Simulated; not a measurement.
# Bi₂Pd: Eliashberg function

Urvantsevite (Bi₂Pd, space group I4/mmm, No. 139), with a = 3.362 Å and c = 12.790 Å. Computed with PBEsol: phonons by linear response on 6 × 6 × 6 wavevectors and couplings interpolated to a 24 × 24 × 24 mesh, at the computed lattice constants.

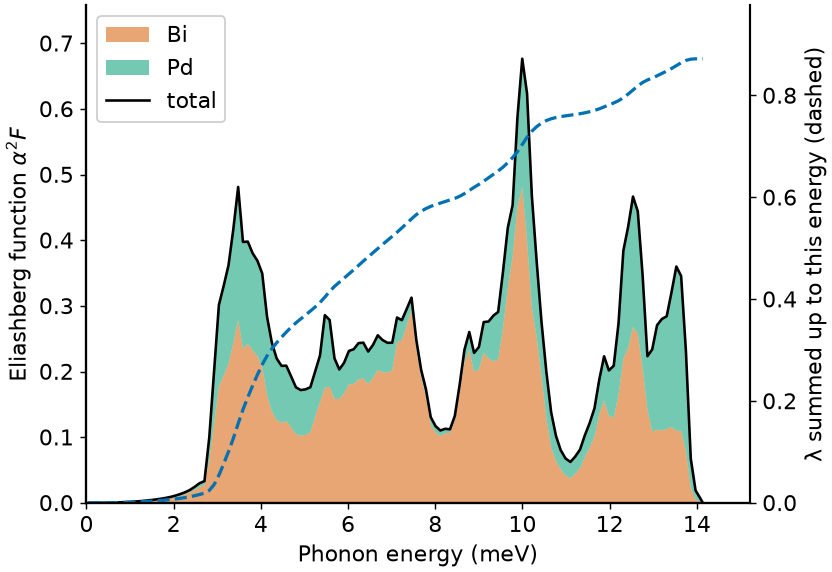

α²F counts the phonons at each energy, weighted by how strongly they scatter electrons at the Fermi level; λ is twice the integral of α²F(ω)/ω. The dashed line ends at λ = 0.87. Half of it comes from phonons under 5.8 meV, although α²F peaks at 10.0 meV: each phonon counts with one over its energy. Bi accounts for 67 % of λ. The logarithmic mean of the phonon energies, weighted by the coupling, is 5.9 meV. With μ* = 0.1 for the Coulomb repulsion the Allen–Dynes formula turns these numbers into a superconducting transition near 3.9 K, an estimate that depends strongly on λ and μ*. Halving the mesh of the coupling within this run changes λ by 3 %, so it is settled no better than that.

Spin–orbit coupling is left out; with Bi in the crystal it can change these values noticeably.

Run time: 14 min on 1 × NVIDIA GB200 (shared by up to 2 runs) with 16 threads of Arm Neoverse V2, shared host (DFPT phonons and electron-phonon coupling, PBEsol, Bi2Pd, 3 atoms, k-mesh 18×18×18, cutoff 420 eV, q-mesh 6×6×6, dense mesh 24×24×24).
